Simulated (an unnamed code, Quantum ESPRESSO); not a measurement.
# Mode couplings of BaBi3 (Pm-3m) in a second program

Aim: mode couplings and λ of BaBi3 (Pm-3m) by double-delta sums in Quantum ESPRESSO.

Method: DFT PBEsol, scalar-relativistic, plane waves, PAW, in the first sound run; inputs show where later runs differ, in the unnamed code and Quantum ESPRESSO 7.5.

## (1) Set-up

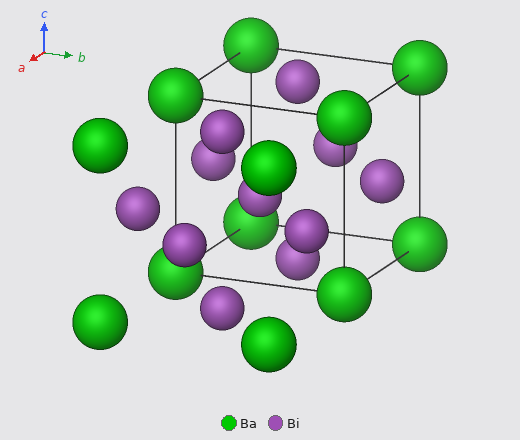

Start, viewed from a free direction; barium green, bismuth purple. 2×1×1 cells are drawn. Some periodic images of atoms are drawn too.

## (2) Relaxation

The structure is brought to rest under this functional.

input.yaml reads:

```yaml
crystal:
  lattice:
    - [5.15243152, 0.0, 0.0]
    - [0.0, 5.15243152, 0.0]
    - [0.0, 0.0, 5.15243152]
  atoms:
    - { symbol: Ba, position: [0.0, 0.0, 0.0] }
    - { symbol: Bi, position: [0.0, 0.5, 0.5] }
    - { symbol: Bi, position: [0.5, 0.0, 0.5] }
    - { symbol: Bi, position: [0.5, 0.5, 0.0] }
kpoints:
  mp_grid: { grid: [6, 6, 6] }
hamiltonian:
  xc: pbesol
scf:
  occupations: { method: gaussian, width: 0.1 }
output:
  forces: true
  stress: true
  eigenvalues: true
relax:
  adjacent_minimum: "off"
  f_tol: 0.005
  max_steps: 80
  cell: { stress_tol: 0.05 }
```

Run with:

```bash
$ dft run input.yaml --threads 8 --pin off --max-ram 16384MiB --backend cpu --events-out ev --progress --plain --runs-dir out
```

Numbers of over 12 decimals in the logs are rounded to 6 here.

What it wrote:

```text
[the first part of the log is left out]
  E_aug_tail   = -0.001375  (compensation charges beyond the density's cutoff)
  E_ewald      = -4998.694515
  E_core_change = 0.420690  (= ΣΔE_core)
  E_smearing   = -0.009409  (= −TS)
  E_closure    = 0.000000  (closes the sum)
  Σ components = -42590.805457   (vs F -42590.805457, Δ=0.00e0)
--- Forces (eV/Å), atoms counted from 1 ---
  atom   1  Ba     0.00000000     0.00000000     0.00000000
  atom   2  Bi    -0.00000000     0.00000000     0.00000000
  atom   3  Bi    -0.00000000    -0.00000000    -0.00000000
  atom   4  Bi    -0.00000000    -0.00000000     0.00000000
  max |Σ_I F_I| component: 3.78e-29 eV/Å
--- Stress (GPa, compression-positive) ---
       -0.029521       0.000000       0.000000
        0.000000      -0.029521       0.000000
       -0.000000       0.000000      -0.029521
  P = ⅓ Tr σ = -0.0295 GPa (-0.295 kbar)
--- Band table (eV; the first three rows and the last of 20) ---
  k-point 0: bands = ["-16.3460", "-11.4544", "-11.4544", "-11.4544", "-11.4509", "-11.3531", "-11.3531", "-11.3437", "-11.3437", "-11.3324", "-11.3324", "-11.3324", "-11.2673", "-11.2673", "-11.2673", "-11.2444", "-1.7003", "-1.7003", "-1.7003", "-1.2212", "1.7399", "1.7399", "8.1830", "8.1830", "8.1830", "11.4928", "11.4928", "11.4928", "13.0285", "13.0285", "13.5983", "13.7681", "13.7681"]
  k-point 1: bands = ["-16.3443", "-11.4531", "-11.4453", "-11.4426", "-11.4426", "-11.3564", "-11.3501", "-11.3457", "-11.3402", "-11.3337", "-11.3332", "-11.3332", "-11.2799", "-11.2799", "-11.2673", "-11.2502", "-1.9454", "-1.6879", "-1.6879", "-0.8718", "1.5439", "1.7668", "8.2233", "8.2233", "8.3927", "10.5918", "11.0757", "11.0757", "12.9615", "13.7087", "13.8201", "13.9529", "13.9529"]
  k-point 2: bands = ["-16.3410", "-11.4504", "-11.4312", "-11.4102", "-11.4102", "-11.3693", "-11.3478", "-11.3462", "-11.3364", "-11.3364", "-11.3363", "-11.3260", "-11.3123", "-11.3123", "-11.2672", "-11.2652", "-2.2045", "-1.6630", "-1.6630", "-0.2844", "1.0341", "1.8224", "8.2880", "8.2880", "9.0274", "9.6876", "10.6303", "10.6303", "11.7240", "13.2453", "13.2453", "13.9366", "14.0769"]
  k-point 19: bands = ["-16.3353", "-11.4167", "-11.4167", "-11.4167", "-11.3871", "-11.3871", "-11.3871", "-11.3678", "-11.3477", "-11.3477", "-11.3477", "-11.3167", "-11.3167", "-11.2599", "-11.2599", "-11.2599", "-1.8158", "-1.8158", "-1.8158", "0.6873", "0.6873", "0.6873", "6.3075", "8.2769", "8.2769", "8.2769", "14.0598", "14.3055", "14.3055", "14.3055", "14.6506", "14.6506", "15.0986"]
--- Relaxed structure (3 steps of the walk, 3 accepted, 1 SCFs on fresh bases) ---
  F+E_penalty+E_count = -42590.80545682 eV   max|allowed force component| = 2.420e-29 eV/Å   (the final SCF, on the basis selected at the relaxed cell)
  cell:  # Å, volume = 129.1697 Å³
    - [5.054989, 0, 0]
    - [0, 5.054989, 0]
    - [0, 0, 5.054989]
  atoms:
    - { symbol: Ba, position: [0, 0, 0] }
    - { symbol: Bi, position: [0, 0.5, 0.5] }
    - { symbol: Bi, position: [0.5, 0, 0.5] }
    - { symbol: Bi, position: [0.5, 0.5, 0] }
```

Elapsed: 13 s, on 8 threads of Intel Xeon at 2.70GHz, shared host; peak memory 0.66 GiB.

The steps of the relaxation:

```
step  energy less that of the first step (eV)  largest force component (eV/Å)  pressure (GPa)  volume (Å³)
   1                                   0.0000                          0.0000           -2.31       136.78
   2                                  -0.0587                          0.0000            0.31       128.23
   3                                  -0.0594                          0.0000           -0.03       129.17
   4                                  -0.0584                          0.0000           -0.03       129.17
```

The log counts 1 steps on a newly chosen plane-wave basis, not all of them marked here; energy and pressure can jump at such steps.

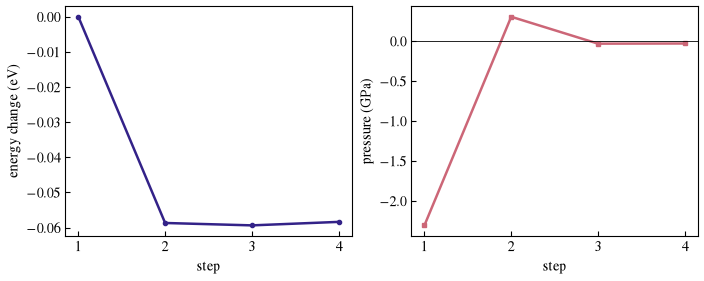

Energy and pressure along the relaxation.

```
conventional cell, symmetrised  before  after  change
                         a (Å)   5.152  5.055  -1.9 %
                         b (Å)   5.152  5.055  -1.9 %
                         c (Å)   5.152  5.055  -1.9 %
              volume (Å³/atom)   34.20  32.29  -5.6 %
```

Final coordinates:

```xyz
4
Lattice="5.0550 0.0000 0.0000 0.0000 5.0550 0.0000 0.0000 0.0000 5.0550" Properties=species:S:1:pos:R:3 pbc="T T T"
Ba    0.0000    0.0000    0.0000
Bi    0.0000    2.5275    2.5275
Bi    2.5275    0.0000    2.5275
Bi    2.5275    2.5275    0.0000
```

Numbers from this step:

* pressure: -0.02952 GPa
* volume per atom: 32.29 Å³
* metallic on mesh: yes
* gap on the k-mesh: 0 eV

The largest force is now zero by symmetry and the largest stress component 0.030 GPa, small enough for phonons.

## (3) Matrix elements on the k mesh: PseudoDojo files, cutoff 897.976 eV, Fermi–Dirac smearing of 0.1 eV

The exported deformation potentials allow the same Gaussian double-delta sums that other programs print.

This step: DFT PBEsol, scalar-relativistic, plane waves, PseudoDojo norm-conserving pseudopotentials (unnamed code).

input.yaml reads:

```yaml
crystal:
  lattice:
    - [5.0549891694, 0.0, 0.0]
    - [0.0, 5.0549891694, 0.0]
    - [0.0, 0.0, 5.0549891694]
  atoms:
    - { symbol: Ba, position: [0.0, 0.0, 0.0] }
    - { symbol: Bi, position: [0.0, 0.5, 0.5] }
    - { symbol: Bi, position: [0.5, 0.0, 0.5] }
    - { symbol: Bi, position: [0.5, 0.5, 0.0] }
kpoints:
  mp_grid: { grid: [4, 4, 4] }
hamiltonian:
  xc: pbesol
  pseudopotentials: { kind: nc, accuracy: standard }
scf:
  occupations: { method: fermi_dirac, width: 0.1 }
  n_extra_bands: 22
output:
  eigenvalues: true
basis:
  ecutwfc: 897.976
phonons:
  method: dfpt
  qmesh: [2, 2, 2]
  temperatures: { t_max: 1000, t_step: 50 }
  qpath:
    path:
      - [[0.0, 0.0, 0.0], [0.0, 0.5, 0.0], [0.5, 0.5, 0.0], [0.0, 0.0, 0.0], [0.5, 0.5, 0.5], [0.0, 0.5, 0.0]]
      - [[0.5, 0.5, 0.5], [0.5, 0.5, 0.0]]
    npoints: 10
  electron_phonon_deformation_potentials: { window_half_width: 2.5 }
```

What it wrote:

```text
[...]
Crystal: 4 atoms, lattice volume = 129.170 Å³
Basis set: ecut = 897.976 eV, 7881 PW (Γ), exchange–correlation on 100×100×100 points (8 copies of the dense FFT grid, shifted against one another)
Bands: 50, of which v1, the nominal top of the filled ones, is band 28 counted from 1 (27 counted from 0)
Symmetry: 48 space group operations
k-points: 10 of 64
[...]
SCF iter   1: F=—  HF=-7434.611714 eV  |F-HF|=—  |Δ(HF+E_count)|=         —  Δρ=3.69e-2  dr2=7.31e0  ethr=3.10e-3  ⟨swp⟩=11.8  Hψ=3620  notcnv=0  defer=28
[...]
SCF iter  10: F=-7432.226290 eV  HF=-7432.226290 eV  |F-HF|=2.73e-12  |Δ(HF+E_count)|=  7.28e-12  Δρ=4.32e-8  dr2=7.60e-13  ethr=1.00e-12  ⟨swp⟩=17.1  Hψ=3551  notcnv=0
SCF 1 converged in 10 iterations: F = -7432.226290 eV  dr2 = 7.60e-13
phonons: the bands overlap, so this run is a metal and interpolates without the dipole-dipole term. If the crystal is really an insulator or semiconductor, its LO-TO splitting is missing
NSCF: frozen V_eff on 10 k-points
[...]
DFPT response loops at q = (0, 0, 0) (fractional): preconditioner auto → Kerker (q_TF=auto, 2.366 Å⁻¹) (partly filled bands, converged f_vac=0.000); β = 1.00, the filter's whole step (`scf.mixing.beta` (0.50) is not read by the response loops under this deck's `scf.mixing.preconditioner`; to damp them name `kerker` or `kerker_dos`, under which they read `scf.mixing.beta`, and type it under 1.00, their step now; both keys bind the ground state too); Anderson in place of MSR1; while a model of the screening serves, it and β = 1 on shorter waves in the place of filter and β
[...]
SCF converged after 10 iterations
Free energy (F): -7432.226290 eV
[...]
Internal energy: -7432.182685 eV  (E = F + TS)
E sigma→0 (E₀):  -7432.204487 eV
Entropy (-TS):   -0.043605 eV (-10.901 meV/atom)
Fermi energy:    11.311125 eV
[...]
--- Band table (eV; the first three rows and the last of 10) ---
  k-point 0: bands = [... 24 lower, 8.3275, 11.6468, 11.6468, 11.6468, 13.1815, 13.1815, 13.7405, 13.9238, ... 18 higher]
  k-point 1: bands = [... 24 lower, 8.8029, 10.2342, 10.9646, 10.9646, 12.5579, 13.7292, 13.7292, 13.9292, ... 18 higher]
  k-point 2: bands = [... 24 lower, 9.5167, 9.8658, 10.6639, 10.6639, 10.8690, 13.0509, 13.0509, 14.1595, ... 18 higher]
  k-point 9: bands = [... 24 lower, 8.4269, 8.4269, 14.2115, 14.4569, 14.4569, 14.4569, 14.7827, 14.7827, ... 18 higher]
--- Phonons (Γ-DFPT): 3 representative perturbations + reference (Σ response iterations 15) ---
  ASR residual: 6.781e-5 → 0.000e0 eV/Å²; symmetrization residual: 5.338e-8 eV/Å²
  ASR residual per site (eV/Å²): 6.78e-5 5.00e-5 5.00e-5 5.00e-5
  Γ frequencies (cm⁻¹): 0.00 0.00 0.00 48.03 48.03 48.03 71.33 71.33 71.33 112.10 112.10 112.10
--- Phonons (arbitrary-q DFPT): 4 irreducible q on the 2×2×2 mesh ---
  q = [0.0000, 0.0000, 0.0000] (star 1, of the zone-centre solve; hermiticity 2.22e-8, symmetrization 4.37e-14): -0.00 0.00 0.00 48.03 48.03 48.03 71.33 71.33 71.33 112.10 112.10 112.10
  q = [0.0000, 0.0000, -0.5000] (star 3, 7 solved perturbations in 90 linear systems a pass and spin channel, the states on 18 of 64 k-point pairs; hermiticity 1.61e-8, symmetrization 1.67e-12): 32.48 32.48 44.82 51.13 51.13 67.87 67.87 74.37 74.65 86.00 106.41 106.41
[...]
sum rule: each row above includes the acoustic sum rule's correction from the zone centre's row sums; it moved no ω² by more than (0.37 cm⁻¹)²
  mesh force constants: q→R imaginary residual 2.08e-17; ASR residual 6.781e-5 → 0.000e0 eV/Å²; symmetrization residual 5.329e-15 eV/Å²
  interpolated dispersion: 62 rows × 12 modes
  density of states and harmonic sums: on the 12×12×12 q-mesh, interpolated from the force constants of a 2×2×2 supercell (no non-analytic term)
  largest difference from the sums on the solved wave vectors: F 1.07e-1 eV, S 1.39e-4 and C_V 3.22e-5 eV/K
  zero-point energy: 0.048989 eV/cell   skipped modes (ω ≤ 0): 3   left out of the sums: 1.45e-4 of the cell's modes: C_V's classical limit lies that fraction below 3 k_B per atom; for a crystal, a wire or a layer, F and S can be off by more, and a phonons.interpolated_qmesh denser along its periods is the remedy for the sampling
Electron–phonon deformation potentials of 4 wavevectors written to <dir>
```

Run time: 2 min. Hardware: 8 threads; peak memory 3.8 GiB.

Numbers from this step:

- zero point energy: 0.04899 eV/cell
- share of imaginary modes in the plain interpolation between solved wavevectors: 0
- highest frequency, solved or plainly interpolated: 113.1 cm⁻¹
- Debye temperature (second moment): 133 K

(Part 1 of 4 ends here.)

[Logs are printed without paths, hosts, clocks, repeated set-up lines and the standing remarks that a program may print on its own settings, such as how far it seeks lower states.]

[Hosts, paths, dates, database ids (printed as entryN), source tags and the programs' standing remarks are cut or masked in the printed files.]
